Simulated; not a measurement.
# ε₂ of HgS by PBEsol, LDA and r²SCAN

HgS in the trigonal space group P3₂21; a = 4.145 Å and c = 9.496 Å. The same cell was run with PBEsol, LDA and r²SCAN on 9 × 9 × 3 k-points with the bands interpolated in between, from independent transitions between the bands. The plot shows ε₂ for a field along the optic axis.

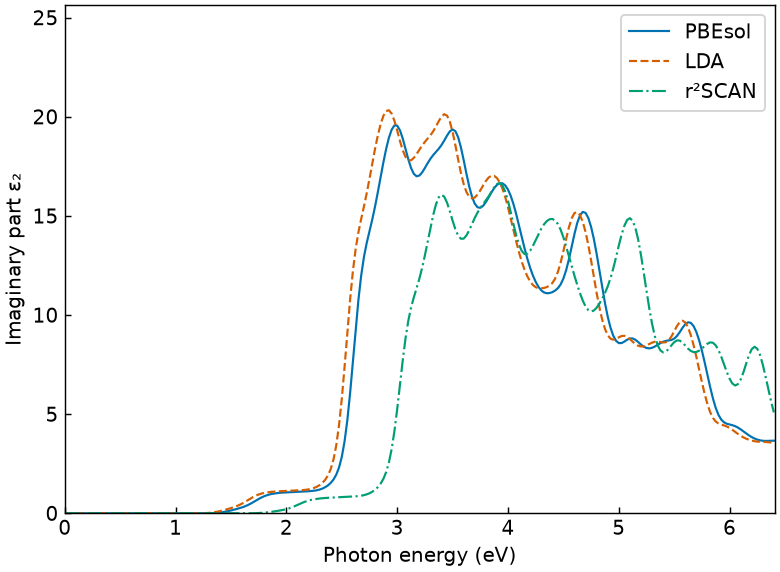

```
functional  smallest vertical gap (eV)  ε∞, field along the optic axis
    PBEsol                        1.38                           10.73
       LDA                        1.32                           11.13
    r²SCAN                        1.74                            8.95
```

r²SCAN opens the widest vertical gap, 1.74 eV, 0.42 eV more than LDA, and has the lowest ε∞. The attraction between electron and hole is left out; it would move strength to lower energies. Local fields are left out. These functionals as a rule give too small a gap, while the missing spin–orbit coupling, sizeable for Hg, as a rule widens it.

Values given without a source come from calculations.

Wall times of the underlying runs (SCF, optical response and bands, HgS, 6 atoms, k-mesh 6×6×3, dense mesh 9×9×3), all on 4 threads of Intel Xeon at 2.50GHz (Skylake/Cascade Lake), shared host:

| level | cutoff | wall time |
| --- | --- | --- |
| PBEsol | 420 eV | 3.3 min |
| LDA | 420 eV | 3.3 min |
| r2SCAN | 500 eV | 4.7 min |
